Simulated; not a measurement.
# Which magnetic order has the lowest energy in GdRh₂?

GdRh₂, cubic, space group Fd3̄m (No. 227); a = 7.531 Å. Several collinear patterns were run to self-consistency, and a Heisenberg model was made from the exchange couplings of one of them. Level: LDA.

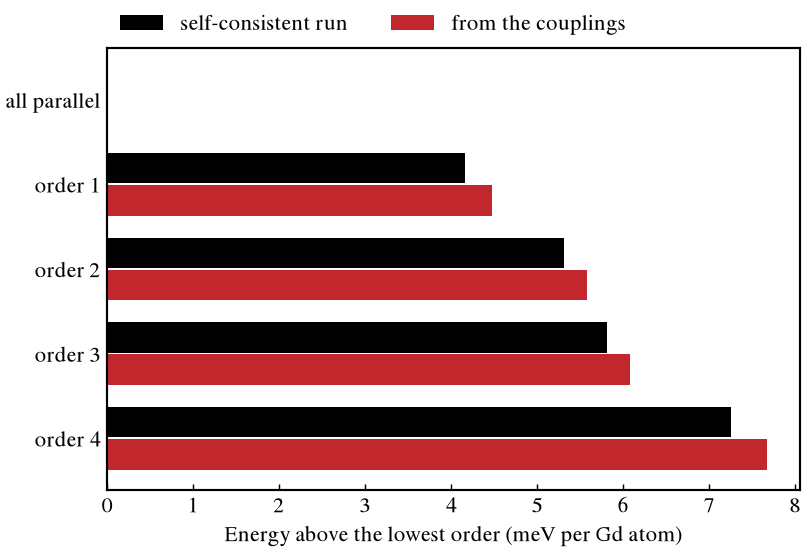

The table tells how many Gd neighbours at a given distance are antiparallel, for the strongest couplings that tell these orders apart (J in meV). Turning one neighbour from parallel to antiparallel adds 2J to the energy per atom.

```
       order  of 4 at 3.26 Å (J = 0.31)  of 12 at 5.33 Å (J = 0.12)  of 12 at 6.24 Å (J = 0.22)  self-consistent (meV)  from couplings (meV)
all parallel                          0                           0                           0                   0.00                  0.00
     order 1                          3                           6                           3                   4.17                  4.48
     order 2                          2                           8                           6                   5.31                  5.58
     order 3                          1                           6                           9                   5.81                  6.08
     order 4                          4                           0                          12                   7.26                  7.68
```

Of the five collinear orders, the one with all moments parallel is lowest. Order 4 costs the most, 7.26 meV. Other patterns weren't tried. The couplings were taken from small rotations of the moments in the lowest state alone, yet they place the other orders to within 0.42 meV. This is the order of the calculation; it isn't set against experiment here. The cell is a computed one from the Materials Project, not a measured one.

What the underlying runs cost (LDA, spin-polarised, GdRh2, cutoff 420 eV), all on 4 threads of Intel Xeon Platinum 8488C (Sapphire Rapids), shared host:

| run | atoms | k-mesh | runs | wall time |
| --- | --- | --- | --- | --- |
| SCF | 6 | 8×8×8 | 2 | 8.8 to 10 s each |
| SCF | 12 | 8×4×8 | 1 | 30 s |
| SCF | 12 | 8×8×4 | 2 | 17 s each |
| SCF, exchange couplings and bands, from a saved state | 6 | 8×8×8 | 1 | 5.1 min |

Each time is that of one step. Some steps read the files of earlier runs, which need not all be listed here.
